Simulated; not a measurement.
**Run report: LiZn, elastic-constant calculation (part 1 of 2)**

LiZn (Fd-3m, 4 atoms in the cell), computed with DFT PBEsol, scalar-relativistic, plane waves, PAW, no spin polarisation.

The structure derives from an entry of the Crystallography Open Database. It belongs to a series of runs on one base structure; here: elastic constants, atoms relaxed. Figures and captions count atoms from 1; the log counts them from 0 in places.

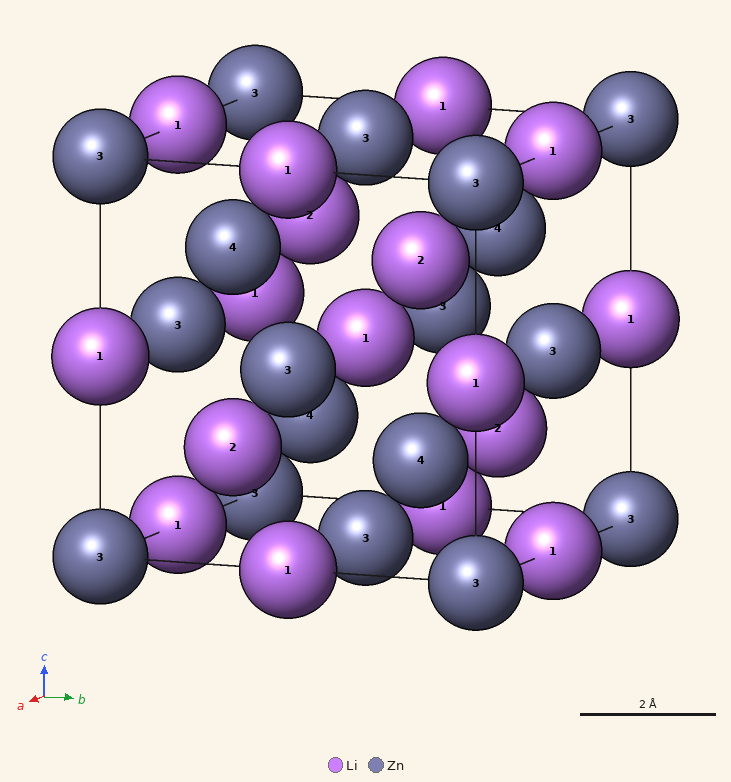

**Figure 1.** The structure (spheres-only view of the cell 4 times as large as that of the calculation, set on its symmetry axes, seen slightly off an axis; atoms are numbered from 1 in the order of the input).

**Key numbers**

| quantity | value |
| --- | --- |
| outcome | converged |
| space group (tolerance 0.01 Å) | Fd-3m (227) |
| electrons treated | 30 |
| free energy | −6968.6174 eV |
| Fermi energy | 6.845 eV |
| gap on the k-point mesh | none (metallic) |
| pressure | 0.00 GPa |
| final volume | 55.37 Å³ |
| bulk modulus (Hill) | 49.1 GPa |
| shear modulus (Hill) | 46.7 GPa |
| largest force (length of the vector) at the end | under 0.001 eV/Å |
| final cell | a = 4.278 Å, b = 4.278 Å, c = 4.278 Å, α = 60.00°, β = 60.00°, γ = 60.00° |
| elastic stability | stable |
| hardware | 4 threads of an Arm (aarch64) CPU, shared host |
| wall time | 21 s (CPU time 78 s) |
| peak memory | 0.44 GiB |

**The input**
```yaml
crystal:
  lattice:
    - [0.0, 3.0250984475, 3.0250984475]
    - [3.0250984475, 0.0, 3.0250984475]
    - [3.0250984475, 3.0250984475, 0.0]
  atoms:
    - { symbol: Li, position: [0.5, 0.5, 0.5] }
    - { symbol: Li, position: [0.75, 0.75, 0.75] }
    - { symbol: Zn, position: [0.0, 0.0, 0.0] }
    - { symbol: Zn, position: [0.25, 0.25, 0.25] }
basis:
  ecutwfc: 420
  ecutrho_ratio: 4
kpoints:
  mp_grid: { grid: [8, 8, 8] }
hamiltonian:
  xc: pbesol
scf:
  occupations: { method: gaussian, width: 0.05 }
output:
  forces: true
  stress: true
  eigenvalues: true
elastic:
  mode: relaxed_ion
  stencil: two_point
```

**The program's output**
```
Engine: dft, aarch64-unknown-linux-gnu
Pseudopotentials: kind: paw
Pseudopotential: Li, paw, valence charge 3, recommended cutoff 420 eV (normal), Li.paw
Pseudopotential: Zn, paw, valence charge 12, recommended cutoff 420 eV (normal), Zn.paw
Functional definition: PBEsol
  exchange = pbesol_x
  correlation = pbesol_c
Crystal: 4 atoms, lattice volume = 55.367 Å³
Basis set: ecut = 420 eV, 1067 PW (Γ), exchange–correlation on 60×60×60 points (8 copies of the dense FFT grid, shifted against one another)
Bands: 19, of which v1, the nominal top of the filled ones, is band 15 counted from 1 (14 counted from 0)
Symmetry: 48 space group operations
Space group: Fd-3m (ITA 227), of the structure as read, at distance tolerance 3.8e-5 Å
k-points: 29 of 512
Non-local potential: Li, projectors of the file, l = 0: 3, l = 1: 2, l = 2: 1
Non-local potential: Zn, projectors of the file, l = 0: 2, l = 1: 2, l = 2: 3, l = 3: 1
PAW form: soft (Blöchl's): semilocal exchange-correlation on the pseudo side does not see the compensation charge
PAW frozen core: Zn, regenerated for the run's functional, and the local potential with it (the file was generated under x = pbe(κ = 0.804, μ = 0.2195149727645171), c = pbe(β = 0.06672455060314922))
PAW one-centre angular grid: Li, 110 points (default); XC on 64 Gauss nodes
PAW one-centre angular grid: Zn, 590 points (default); XC on 64 Gauss nodes
Initial density: superposition of atomic densities (neutral atoms: chi_scale 0, normalization atom), corrected by the library's trained network
Initial wavefunctions: pseudopotential atomic-orbital guess
Functional: x = pbesol(κ = 0.804, μ = 0.12345679012345678), c = pbesol(β = 0.046)
SCF iter   1: F=—  HF=-6968.621236 eV  |F-HF|=—  |Δ(HF+E_count)|=         —  Δρ=2.40e-3  dr2=1.20e-3  ethr=1.77e-3  ⟨swp⟩=5.8  Hψ=2553  notcnv=0
preconditioner: auto → none  [insulator: Δε(μ)=0.219 eV  Ē_g=10.074 eV  σ=0.050 eV  W_gap=0.96  n_scr=14 (ndim 8)  ℏωp=25.4 eV  f_vac=0.000  D(μ)=0.24/eV (n_scr^D=0)  ε∞_Penn≈7.4]
SCF iter   2: F=—  HF=-6968.617564 eV  |F-HF|=—  |Δ(HF+E_count)|=   3.67e-3  Δρ=5.96e-4  dr2=6.85e-5  ethr=4.01e-6  ⟨swp⟩=2.0  Hψ=1273  notcnv=0
SCF iter   3: F=—  HF=-6968.617405 eV  |F-HF|=—  |Δ(HF+E_count)|=   1.59e-4  Δρ=6.24e-4  dr2=1.14e-4  ethr=2.28e-7  ⟨swp⟩=2.0  Hψ=965  notcnv=0
SCF iter   4: F=—  HF=-6968.617364 eV  |F-HF|=—  |Δ(HF+E_count)|=   4.13e-5  Δρ=1.80e-4  dr2=1.16e-5  ethr=2.28e-7  ⟨swp⟩=2.0  Hψ=965  notcnv=0
SCF iter   5: F=—  HF=-6968.617358 eV  |F-HF|=—  |Δ(HF+E_count)|=   5.44e-6  Δρ=1.78e-5  dr2=1.02e-7  ethr=3.88e-8  ⟨swp⟩=2.0  Hψ=846  notcnv=0
SCF iter   6: F=—  HF=-6968.617357 eV  |F-HF|=—  |Δ(HF+E_count)|=   1.35e-6  Δρ=3.18e-6  dr2=3.37e-9  ethr=3.39e-10  ⟨swp⟩=2.0  Hψ=887  notcnv=0
SCF iter   7: F=—  HF=-6968.617357 eV  |F-HF|=—  |Δ(HF+E_count)|=   1.81e-9  Δρ=3.09e-7  dr2=3.12e-11  ethr=1.12e-11  ⟨swp⟩=2.4  Hψ=935  notcnv=0
SCF iter   8: F=—  HF=-6968.617357 eV  |F-HF|=—  |Δ(HF+E_count)|=  1.46e-11  Δρ=2.65e-8  dr2=2.21e-13  ethr=1.04e-13 (applied; sched 1.00e-12)  ⟨swp⟩=2.0  Hψ=826  notcnv=0  defer=14
SCF iter   9: F=-6968.617357 eV  HF=-6968.617357 eV  |F-HF|=1.82e-12  |Δ(HF+E_count)|=  9.09e-13  Δρ=1.28e-8  dr2=5.39e-14  ethr=1.00e-12  ⟨swp⟩=5.4  Hψ=2080  notcnv=0
SCF 1 converged in 9 iterations: F = -6968.617357 eV  dr2 = 5.39e-14
  greatest PAW one-centre occupation: 1.000 electrons in one spin orbital (limit 2), on the Li atom at site 1 (counted from 0), in its partial waves of l = 0
Crystal: 4 atoms, lattice volume = 55.256 Å³
Symmetry: 16 space group operations
k-points: 59 of 512
Initial density: handed on by an earlier stage of this run
Initial wavefunctions: those handed on with the density
iter 1 solved again at ethr=7.42e-8 eV; its pass at ethr=3.10e-3 eV (dr2=2.23e-5 eV) is discarded
SCF iter   1: F=—  HF=-6968.617305 eV  |F-HF|=—  |Δ(HF+E_count)|=         —  Δρ=2.35e-4  dr2=2.69e-5  ethr=7.42e-8  ⟨swp⟩=2.1  Hψ=5947  notcnv=0  defer=4
preconditioner: auto → none  [insulator: Δε(μ)=0.214 eV  Ē_g=10.114 eV  σ=0.050 eV  W_gap=0.95  n_scr=14 (ndim 8)  ℏωp=25.5 eV  f_vac=0.000  D(μ)=0.24/eV (n_scr^D=0)  ε∞_Penn≈7.3]
SCF iter   2: F=—  HF=-6968.617302 eV  |F-HF|=—  |Δ(HF+E_count)|=   3.71e-6  Δρ=1.39e-4  dr2=5.46e-6  ethr=7.42e-8  ⟨swp⟩=2.0  Hψ=1862  notcnv=0  defer=4
SCF iter   3: F=—  HF=-6968.617298 eV  |F-HF|=—  |Δ(HF+E_count)|=   3.45e-6  Δρ=2.93e-5  dr2=4.68e-7  ethr=1.82e-8  ⟨swp⟩=2.0  Hψ=1860  notcnv=0  defer=4
SCF iter   4: F=—  HF=-6968.617297 eV  |F-HF|=—  |Δ(HF+E_count)|=   1.51e-6  Δρ=5.21e-6  dr2=1.00e-8  ethr=1.56e-9  ⟨swp⟩=2.1  Hψ=1822  notcnv=0  defer=4
SCF iter   5: F=—  HF=-6968.617297 eV  |F-HF|=—  |Δ(HF+E_count)|=   2.97e-9  Δρ=1.54e-6  dr2=6.26e-10  ethr=3.33e-11  ⟨swp⟩=2.1  Hψ=1671  notcnv=0  defer=4
SCF iter   6: F=—  HF=-6968.617297 eV  |F-HF|=—  |Δ(HF+E_count)|=  1.11e-10  Δρ=8.19e-8  dr2=1.62e-12  ethr=2.09e-12  ⟨swp⟩=2.0  Hψ=1738  notcnv=0  defer=4
SCF iter   7: F=-6968.617297 eV  HF=-6968.617297 eV  |F-HF|=2.73e-12  |Δ(HF+E_count)|=  2.73e-12  Δρ=8.49e-9  dr2=2.14e-14  ethr=1.00e-12  ⟨swp⟩=5.0  Hψ=4596  notcnv=0
SCF 2 converged in 7 iterations: F = -6968.617297 eV  dr2 = 2.14e-14
Crystal: 4 atoms, lattice volume = 55.477 Å³
iter 1 solved again at ethr=4.16e-10 eV; its pass at ethr=3.10e-3 eV (dr2=1.25e-7 eV) is discarded
SCF iter   1: F=—  HF=-6968.617293 eV  |F-HF|=—  |Δ(HF+E_count)|=         —  Δρ=1.04e-4  dr2=1.25e-7  ethr=4.16e-10  ⟨swp⟩=1.9  Hψ=5793  notcnv=0  defer=4
preconditioner: auto → none  [insulator: Δε(μ)=0.208 eV  Ē_g=10.100 eV  σ=0.050 eV  W_gap=0.94  n_scr=14 (ndim 8)  ℏωp=25.4 eV  f_vac=0.000  D(μ)=0.24/eV (n_scr^D=0)  ε∞_Penn≈7.3]
SCF iter   2: F=—  HF=-6968.617293 eV  |F-HF|=—  |Δ(HF+E_count)|=   1.45e-7  Δρ=5.19e-5  dr2=3.17e-8  ethr=4.16e-10  ⟨swp⟩=1.7  Hψ=1181  notcnv=0  defer=4
SCF iter   3: F=—  HF=-6968.617293 eV  |F-HF|=—  |Δ(HF+E_count)|=   1.33e-7  Δρ=2.57e-6  dr2=2.41e-9  ethr=1.06e-10  ⟨swp⟩=2.1  Hψ=1947  notcnv=0  defer=4
SCF iter   4: F=—  HF=-6968.617293 eV  |F-HF|=—  |Δ(HF+E_count)|=   1.04e-9  Δρ=2.67e-7  dr2=1.27e-11  ethr=8.02e-12  ⟨swp⟩=2.0  Hψ=1858  notcnv=0  defer=4
SCF iter   5: F=—  HF=-6968.617293 eV  |F-HF|=—  |Δ(HF+E_count)|=  1.91e-11  Δρ=7.98e-8  dr2=1.67e-12  ethr=4.24e-14 (applied; sched 1.00e-12)  ⟨swp⟩=2.0  Hψ=1862  notcnv=0  defer=23
SCF iter   6: F=-6968.617293 eV  HF=-6968.617293 eV  |F-HF|=9.09e-13  |Δ(HF+E_count)|=  3.64e-12  Δρ=5.20e-9  dr2=1.22e-14  ethr=1.00e-12  ⟨swp⟩=2.6  Hψ=4299  notcnv=0
SCF 3 converged in 6 iterations: F = -6968.617293 eV  dr2 = 1.22e-14
Symmetry: 8 space group operations
k-points: 95 of 512
Initial wavefunctions: pseudopotential atomic-orbital guess (no wavefunctions were taken with the density)
iter 1 solved again at ethr=3.74e-6 eV; its pass at ethr=3.10e-3 eV (dr2=1.12e-3 eV) is discarded
SCF iter   1: F=—  HF=-6968.617626 eV  |F-HF|=—  |Δ(HF+E_count)|=         —  Δρ=2.21e-3  dr2=7.87e-4  ethr=3.74e-6  ⟨swp⟩=2.1  Hψ=11547  notcnv=0
preconditioner: auto → none  [insulator: Δε(μ)=0.205 eV  Ē_g=10.110 eV  σ=0.050 eV  W_gap=0.94  n_scr=14 (ndim 8)  ℏωp=25.4 eV  f_vac=0.000  D(μ)=0.24/eV (n_scr^D=0)  ε∞_Penn≈7.3]
SCF iter   2: F=—  HF=-6968.617342 eV  |F-HF|=—  |Δ(HF+E_count)|=   2.84e-4  Δρ=1.02e-3  dr2=1.27e-4  ethr=2.62e-6  ⟨swp⟩=2.0  Hψ=2730  notcnv=0
SCF iter   3: F=—  HF=-6968.617301 eV  |F-HF|=—  |Δ(HF+E_count)|=   4.08e-5  Δρ=1.26e-4  dr2=2.32e-6  ethr=4.25e-7  ⟨swp⟩=2.7  Hψ=3049  notcnv=0
SCF iter   4: F=—  HF=-6968.617300 eV  |F-HF|=—  |Δ(HF+E_count)|=   1.48e-6  Δρ=2.36e-5  dr2=6.08e-8  ethr=7.72e-9  ⟨swp⟩=2.1  Hψ=3020  notcnv=0
SCF iter   5: F=—  HF=-6968.617300 eV  |F-HF|=—  |Δ(HF+E_count)|=   1.01e-7  Δρ=4.50e-6  dr2=5.53e-9  ethr=2.03e-10  ⟨swp⟩=2.0  Hψ=3201  notcnv=0
SCF iter   6: F=—  HF=-6968.617300 eV  |F-HF|=—  |Δ(HF+E_count)|=   3.89e-9  Δρ=4.87e-6  dr2=7.96e-9  ethr=1.84e-11  ⟨swp⟩=2.0  Hψ=3032  notcnv=0
SCF iter   7: F=—  HF=-6968.617300 eV  |F-HF|=—  |Δ(HF+E_count)|=   3.62e-9  Δρ=1.58e-7  dr2=4.92e-12  ethr=1.84e-11  ⟨swp⟩=2.0  Hψ=3015  notcnv=0
SCF iter   8: F=-6968.617300 eV  HF=-6968.617300 eV  |F-HF|=9.09e-13  |Δ(HF+E_count)|=  5.46e-12  Δρ=1.18e-8  dr2=7.11e-14  ethr=1.00e-12  ⟨swp⟩=3.4  Hψ=8356  notcnv=0
SCF 4 converged in 8 iterations: F = -6968.617300 eV  dr2 = 7.11e-14
relax step   1: F+E_penalty+E_count = -6968.61729973 eV  Δ(F+E_penalty+E_count) = +0.000e0 eV  max|allowed force component| = 1.466e-3 eV/Å  Δτ_max = 0.0000 Å  (8 SCF iters, accepted)
iter 1 solved again at ethr=1.01e-10 eV; its pass at ethr=3.10e-3 eV (dr2=3.02e-8 eV) is discarded
SCF iter   1: F=—  HF=-6968.617301 eV  |F-HF|=—  |Δ(HF+E_count)|=         —  Δρ=6.07e-6  dr2=3.27e-8  ethr=1.01e-10  ⟨swp⟩=1.9  Hψ=8318  notcnv=0
preconditioner: auto → none  [insulator: Δε(μ)=0.203 eV  Ē_g=10.110 eV  σ=0.050 eV  W_gap=0.93  n_scr=14 (ndim 8)  ℏωp=25.4 eV  f_vac=0.000  D(μ)=0.24/eV (n_scr^D=0)  ε∞_Penn≈7.3]
SCF iter   2: F=—  HF=-6968.617300 eV  |F-HF|=—  |Δ(HF+E_count)|=   8.32e-7  Δρ=2.20e-6  dr2=3.10e-9  ethr=1.01e-10  ⟨swp⟩=2.0  Hψ=2102  notcnv=0
SCF iter   3: F=—  HF=-6968.617300 eV  |F-HF|=—  |Δ(HF+E_count)|=  7.93e-10  Δρ=3.98e-7  dr2=3.02e-11  ethr=1.03e-11  ⟨swp⟩=2.0  Hψ=2120  notcnv=0
SCF iter   4: F=—  HF=-6968.617300 eV  |F-HF|=—  |Δ(HF+E_count)|=  2.36e-11  Δρ=1.13e-7  dr2=2.11e-12  ethr=1.01e-13 (applied; sched 1.00e-12)  ⟨swp⟩=2.5  Hψ=2960  notcnv=0  defer=1
SCF iter   5: F=—  HF=-6968.617300 eV  |F-HF|=—  |Δ(HF+E_count)|=  1.82e-12  Δρ=4.81e-8  dr2=7.57e-13  ethr=7.05e-15 (applied; sched 1.00e-12)  ⟨swp⟩=2.0  Hψ=2993  notcnv=0  defer=39
SCF iter   6: F=-6968.617300 eV  HF=-6968.617300 eV  |F-HF|=1.82e-12  |Δ(HF+E_count)|=  1.82e-12  Δρ=1.39e-8  dr2=5.65e-14  ethr=1.00e-12  ⟨swp⟩=3.0  Hψ=7735  notcnv=0
SCF 5 converged in 6 iterations: F = -6968.617300 eV  dr2 = 5.65e-14
relax step   2: F+E_penalty+E_count = -6968.61730004 eV  Δ(F+E_penalty+E_count) = -3.130e-7 eV  max|allowed force component| = 6.449e-4 eV/Å  Δτ_max = 0.0002 Å  (6 SCF iters, accepted)
SCF iter   1: F=—  HF=-6968.617301 eV  |F-HF|=—  |Δ(HF+E_count)|=         —  Δρ=5.24e-6  dr2=1.23e-8  ethr=5.44e-10  ⟨swp⟩=6.4  Hψ=8654  notcnv=0
preconditioner: auto → none  [insulator: Δε(μ)=0.204 eV  Ē_g=10.110 eV  σ=0.050 eV  W_gap=0.93  n_scr=14 (ndim 8)  ℏωp=25.4 eV  f_vac=0.000  D(μ)=0.24/eV (n_scr^D=0)  ε∞_Penn≈7.3]
SCF iter   2: F=—  HF=-6968.617300 eV  |F-HF|=—  |Δ(HF+E_count)|=   8.25e-7  Δρ=2.05e-6  dr2=1.39e-9  ethr=4.09e-11  ⟨swp⟩=2.1  Hψ=3797  notcnv=0
SCF iter   3: F=—  HF=-6968.617300 eV  |F-HF|=—  |Δ(HF+E_count)|=  2.35e-10  Δρ=4.18e-7  dr2=2.88e-11  ethr=4.64e-12  ⟨swp⟩=2.9  Hψ=3000  notcnv=0
SCF iter   4: F=—  HF=-6968.617300 eV  |F-HF|=—  |Δ(HF+E_count)|=  1.82e-11  Δρ=1.06e-7  dr2=2.12e-12  ethr=9.59e-14 (applied; sched 1.00e-12)  ⟨swp⟩=2.1  Hψ=2870  notcnv=0  defer=9
SCF iter   5: F=—  HF=-6968.617300 eV  |F-HF|=—  |Δ(HF+E_count)|=  9.09e-13  Δρ=3.05e-8  dr2=2.87e-13  ethr=7.06e-15 (applied; sched 1.00e-12)  ⟨swp⟩=2.0  Hψ=2990  notcnv=0  defer=39
SCF iter   6: F=-6968.617300 eV  HF=-6968.617300 eV  |F-HF|=2.73e-12  |Δ(HF+E_count)|=  9.09e-13  Δρ=1.59e-8  dr2=8.38e-14  ethr=1.00e-12  ⟨swp⟩=4.6  Hψ=6583  notcnv=0
SCF 6 converged in 6 iterations: F = -6968.617300 eV  dr2 = 8.38e-14
relax step   3: F+E_penalty+E_count = -6968.61730011 eV  Δ(F+E_penalty+E_count) = -7.381e-8 eV  max|allowed force component| = 7.303e-5 eV/Å  Δτ_max = 0.0001 Å  (6 SCF iters, accepted)
SCF iter   1: F=—  HF=-6968.617301 eV  |F-HF|=—  |Δ(HF+E_count)|=         —  Δρ=6.81e-7  dr2=2.72e-10  ethr=7.34e-12  ⟨swp⟩=6.6  Hψ=10097  notcnv=0
SCF iter   2: F=—  HF=-6968.617300 eV  |F-HF|=—  |Δ(HF+E_count)|=   8.21e-7  Δρ=2.58e-7  dr2=2.91e-11  ethr=9.05e-13 (applied; sched 1.00e-12)  ⟨swp⟩=2.1  Hψ=3972  notcnv=0
SCF iter   3: F=—  HF=-6968.617300 eV  |F-HF|=—  |Δ(HF+E_count)|=  5.46e-12  Δρ=4.70e-8  dr2=3.85e-13  ethr=9.71e-14 (applied; sched 1.00e-12)  ⟨swp⟩=2.6  Hψ=2707  notcnv=0  defer=7
SCF iter   4: F=-6968.617300 eV  HF=-6968.617300 eV  |F-HF|=1.82e-12  |Δ(HF+E_count)|=  1.82e-12  Δρ=1.54e-8  dr2=4.20e-14  ethr=1.00e-12  ⟨swp⟩=4.0  Hψ=6363  notcnv=0
SCF 7 converged in 4 iterations: F = -6968.617300 eV  dr2 = 4.20e-14
relax step   4: F+E_penalty+E_count = -6968.61730011 eV  Δ(F+E_penalty+E_count) = -1.493e-9 eV  max|allowed force component| = 1.620e-7 eV/Å  Δτ_max = 0.0000 Å  (4 SCF iters, accepted)
iter 1 solved again at ethr=1.00e-12 eV; its pass at ethr=3.10e-3 eV (dr2=8.91e-13 eV) is discarded
```
